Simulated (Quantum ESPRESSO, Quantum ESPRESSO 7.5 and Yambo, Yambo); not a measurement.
**Excitons of CdTe (F-43m): kernels and approximations**

Aim: follow the lowest exciton of CdTe (F-43m) as the mesh is refined.

Method: PBE and many-body steps on it, plane waves, in Quantum ESPRESSO 7.5 and Yambo 5.3.0.

### 1. Set-up

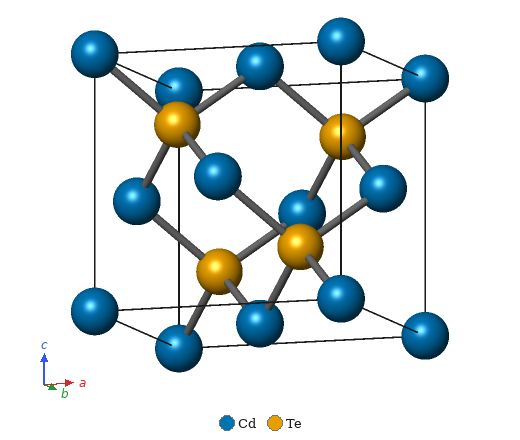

The cell as given, from a free direction (cadmium blue, tellurium orange). This picture shows the conventional cell, with its axes. Bonds to atoms that aren't drawn are left out. Some periodic images of atoms are drawn too.

The cell and positions come from the Crystallography Open Database and are kept as given unless a step says otherwise. Spin-orbit coupling is left out unless a step names it.

### 2. Empty states on the mesh, 4×4×4 mesh, 122 bands

This step: Quantum ESPRESSO 7.5; DFT, PBE, plane waves, norm-conserving pseudopotentials.

The sums over transitions need many empty states on a uniform mesh; this step solves for them.

Input file pw.in:

```
&control
  calculation = 'nscf'
  prefix = 'x'
  outdir = 'o'
  pseudo_dir = 'pseudo'
/
&system
  ibrav = 0
  nat = 2
  ntyp = 2
  ecutwfc = 94.0
  nbnd = 122
  force_symmorphic = .true.
/
&electrons
  conv_thr = 1e-9
  electron_maxstep = 80
  diago_full_acc = .true.
  diago_thr_init = 5e-6
/
ATOMIC_SPECIES
  Cd 112.41 Cd.upf
  Te 127.6 Te.upf
CELL_PARAMETERS angstrom
  0.0000000000 3.2400000000 3.2400000000
  3.2400000000 0.0000000000 3.2400000000
  3.2400000000 3.2400000000 0.0000000000
ATOMIC_POSITIONS crystal
  Cd 0.0000000000 0.0000000000 0.0000000000
  Te 0.2500000000 0.2500000000 0.2500000000
K_POINTS automatic
  4 4 4 0 0 0
```

On the command line:

```bash
$ OMP_NUM_THREADS=1 mpirun -n 4 pw.x -nk 4 -in pw.in > pw.out
```

Output:

```text
Program PWSCF v.7.5 starts

     This program is part of the open-source Quantum ESPRESSO suite
     for quantum simulation of materials; please cite
         "P. Giannozzi et al., J. Phys.:Condens. Matter 21 395502 (2009);
         "P. Giannozzi et al., J. Phys.:Condens. Matter 29 465901 (2017);
         "P. Giannozzi et al., J. Chem. Phys. 152 154105 (2020);
     in publications or presentations arising from this work. More details at

     Atomic positions and unit cell read from directory:
     o/x.save/

     Message from routine setup:
[...]
-150.4559-100.4824-100.4824-100.4824 -93.9054 -54.9603 -54.9602 -54.9602
[...]
50.0998  50.9654  50.9654  51.3953  52.8916  52.8916  53.7707  54.0719
     [... 4 further rows ...]
    71.9145  72.0256  72.7539  72.7539  73.8694  74.2684  75.0743  75.3252
    75.3253  76.1338

          k = 0.3536 0.0000 0.0000 (  7059 PWs)   bands (ev):

     [... further k-points ...]

     highest occupied, lowest unoccupied level (ev):     8.2696    9.0401

     XML data file, pseudopotentials, collected wavefunctions

=------------------------------------------------------------------------------=
   JOB DONE.
=------------------------------------------------------------------------------=
```

It took 21 s on 4 MPI ranks of Arm Neoverse V1, shared host; peak memory 0.53 GiB.

This step gave:

```
gap                                                           : 0.7705 eV
k of the valence top                                          : 0, 0, 0
k of the conduction bottom                                    : 0, 0, 0
least direct gap                                              : 0.7705 eV
k points computed                                             : 8
lowest point of the top converged band, above the valence top : 65.9721 eV
```

On this mesh the gap is 0.770 eV.

The density comes from a self-consistent run that is not shown.

### 3. Conversion and set-up

This step: Yambo 5.3.0; conversion and set-up on PBE, plane waves, norm-conserving pseudopotentials.

The states are converted to the many-body program's format and the q mesh is built.

On the command line:

```bash
$ (cd o/x.save; p2y > p2y.log; mv SAVE ../..); yambo > setup.log
```

Output:

```text
 Yambo, version 5.3.0

 [02] CORE Variables Setup
 =========================

  [02.01] Unit cells
  ==================

  Cell kind             :  FCC
  Atoms in the cell     :  Cd  Te
  number of Cd atoms    :  1
  number of Te atoms    :  1

  List of atomic masses
  Mass of Cd    :  112.4100
  Mass of Te    :  127.6000

  List of atomic coordinates    : [cc]
  Cd1       :  0.000000  0.000000  0.000000  order 1
  Te1       :  3.061356  3.061356  3.061356  order 2

  Alat factors          :  6.122713  6.122713  6.122713 [a.u.]
  Direct lattice volume :  459.0517 [a.u.]
[...]
==========================================

 IBZ Q-points                                      :   8
 BZ  Q-points                                      :   64

 K/Q-points units:
 rlu = crystal or reduced units; cc = cartesian coordinates; iku = interal k-units

 Q [1]          [rlu]:  0.000000  0.000000  0.000000
 Q [2]          [rlu]: -0.71308E-17 -0.71308E-17  0.25000
 Q [3]          [rlu]:  0.14262E-16  0.14262E-16 -0.50000
[...]
Q [7]          [rlu]:  0.42627E-17 -0.50000     -0.50000
 Q [8]          [rlu]:  0.250000 -0.500000 -0.250000

  [03.01] X indexes
  =================

   [03.01.01] Sigma indexes
   ========================

 [06] Game Over & Game summary
```

### 4. Screening and self-energy, 4×4×4 mesh, 122 bands, screening to 149.7 eV

Now the one-shot GW correction: screening in the RPA, then the self-energy of the levels asked for.

This step: G0W0 on PBE, plane waves, norm-conserving pseudopotentials.

Input file gw1.in:

```
HF_and_locXC
gw0
dyson
ppa
em1d
rim_cut
RandQpts= 1000000
RandGvec= 1 RL
EXXRLvcs= 94 Ry
VXCRLvcs= 376 Ry
Chimod= "HARTREE"
% BndsRnXp
 1 | 122 |
%
NGsBlkXp= 11 Ry
% LongDrXp
 1 | 1 | 1 |
%
% GbndRnge
 1 | 122 |
%
DysSolver= "n"
ExtendOut
PPAPntXp= 27.21138 eV
% QPkrange
 1 | 1 | 21 | 24 |
%
```

On the command line:

```bash
$ OMP_NUM_THREADS=1 mpirun -n 4 yambo -F gw1.in -J gw1 -C gw1 > gw1.log
```

Output:

```text
 Yambo, version 5.3.0

 [02] CORE Variables Setup
 =========================

  [... cell, symmetries and grids as in the set-up ...]

  [02.05] Energies & Occupations
  ==============================

  [X] === General ===
  [X] Electronic Temperature                        :  0.000000  0.000000 [eV K]
  [X] Bosonic    Temperature                        :  0.000000  0.000000 [eV K]
  [X] Finite Temperature mode                       : no
  [X] El. density                                   :  0.64683E+24 [cm-3]
[...]
Sx RL components                                 :   7239

   QP @ state[ 1 ] K range                          :  1  1
   QP @ state[ 1 ] b range                          :  21  24
   GF energies kind                                 : Perdew, Burke & Ernzerhof(X)+Perdew, Burke & Ernzerhof(C)
   GF WF`s kind                                     : Perdew, Burke & Ernzerhof(X)+Perdew, Burke & Ernzerhof(C)
   Xs energies kind                                 : Perdew, Burke & Ernzerhof(X)+Perdew, Burke & Ernzerhof(C)
   Xs WF`s kind                                     : Perdew, Burke & Ernzerhof(X)+Perdew, Burke & Ernzerhof(C)

 [11] Game Over & Game summary
```

Numbers from this step:

* G0W0 gap on the points computed: 1.533 eV
* starting gap on the mesh: 0.7705 eV
* k of the valence top: 0, 0, 0
* k of the conduction bottom: 0, 0, 0
* least direct G0W0 gap on the computed points: 1.533 eV

The gap on the mesh goes from 0.77 eV to 1.53 eV, a correction of +0.76 eV.

The gap opens by 0.762 eV; the next steps shift the empty bands rigidly by 0.762 eV.

### 5. Empty states on the mesh, 4×4×4 mesh, 37 bands

This step: Quantum ESPRESSO 7.5; DFT, PBE, plane waves, norm-conserving pseudopotentials.

pw.in: that of step 2 with these lines changed.

```diff
@@ -11,3 +11,3 @@
   ecutwfc = 94.0
-  nbnd = 122
+  nbnd = 37
   force_symmorphic = .true.
```

On the command line:

```bash
$ OMP_NUM_THREADS=1 mpirun -n 4 pw.x -nk 4 -in pw.in > pw.out
```

Output:

```text
[banner, memory and clock lines left out]
Program PWSCF v.7.5 starts

     Atomic positions and unit cell read from directory:
     o/x.save/

     Message from routine setup:
     using ibrav=0 with symmetry is DISCOURAGED, use correct ibrav instead

     G-vector sticks info

     bravais-lattice index     =            0
     lattice parameter (alat)  =       8.6588  a.u.
     unit-cell volume          =     459.0517 (a.u.)^3
     number of atoms/cell      =            2
     number of atomic types    =            2
     number of electrons       =        44.00
[...]
23.8590  23.8590  23.9008  24.4772  27.5736

          k =-0.3536-0.3536 0.3536 (  7120 PWs)   bands (ev):

  -150.4559-100.4824-100.4824-100.4824 -93.9054 -54.9603 -54.9602 -54.9602
[...]
0.2578   0.2578   0.6011   3.8511   7.4959   7.4959  10.0932  13.4800
    13.4800  15.3422  16.9106  18.6239  18.6239  19.7147  20.0071  20.0071
    24.2284  25.4430  25.4430  26.9030  27.1378

          k = 0.3536 0.0000 0.0000 (  7059 PWs)   bands (ev):

     [... further k-points ...]

     highest occupied, lowest unoccupied level (ev):     8.2696    9.0401

     XML data file, pseudopotentials, collected wavefunctions
```

The job ended after 3.9 s (4 MPI ranks; peak memory 0.33 GiB).

This step gave:

| Item | Value |
| --- | --- |
| gap | 0.7705 eV |
| k of the valence top | 0, 0, 0 |
| k of the conduction bottom | 0, 0, 0 |
| least direct gap | 0.7705 eV |
| k points computed | 8 |
| lowest point of the top converged band, above the valence top | 16.06 eV |

On this mesh the gap is 0.770 eV.

### 6. Conversion and set-up

This step: Yambo 5.3.0; conversion and set-up on PBE, plane waves, norm-conserving pseudopotentials.

On the command line:

```bash
$ (cd o/x.save; p2y > p2y.log; mv SAVE ../..); yambo > setup.log
```

Output:

```text
 Yambo, version 5.3.0

 [02] CORE Variables Setup
 =========================

  [02.01] Unit cells
  ==================

  Cell kind             :  FCC
  Atoms in the cell     :  Cd  Te
  number of Cd atoms    :  1
  number of Te atoms    :  1

  List of atomic masses
  Mass of Cd    :  112.4100
  Mass of Te    :  127.6000

  List of atomic coordinates    : [cc]
  Cd1       :  0.000000  0.000000  0.000000  order 1
  Te1       :  3.061356  3.061356  3.061356  order 2

  Alat factors          :  6.122713  6.122713  6.122713 [a.u.]
  Direct lattice volume :  459.0517 [a.u.]
[...]
==========================================

 IBZ Q-points                                      :   8
 BZ  Q-points                                      :   64

 K/Q-points units:
 rlu = crystal or reduced units; cc = cartesian coordinates; iku = interal k-units

 Q [1]          [rlu]:  0.000000  0.000000  0.000000
 Q [2]          [rlu]: -0.71308E-17 -0.71308E-17  0.25000
 Q [3]          [rlu]:  0.14262E-16  0.14262E-16 -0.50000
[...]
Q [7]          [rlu]:  0.42627E-17 -0.50000     -0.50000
 Q [8]          [rlu]:  0.250000 -0.500000 -0.250000

  [03.01] X indexes
  =================

   [03.01.01] Sigma indexes
   ========================

 [06] Game Over & Game summary
```

(Continued in part 2 of 4.)

[Paths, hosts, dates, memory and timing lines, banners, echoed tables and standing remarks are left out of the program output.]

[Logs are printed without paths, hosts, clocks, repeated set-up lines and the standing remarks that a program may print on its own settings, such as how far it seeks lower states.]

[Runs of the session that timed out or met a known fault of the program may be left out.]

[Hosts, paths, dates, database ids (printed as entryN), source tags and the programs' standing remarks are cut or masked in the printed files.]
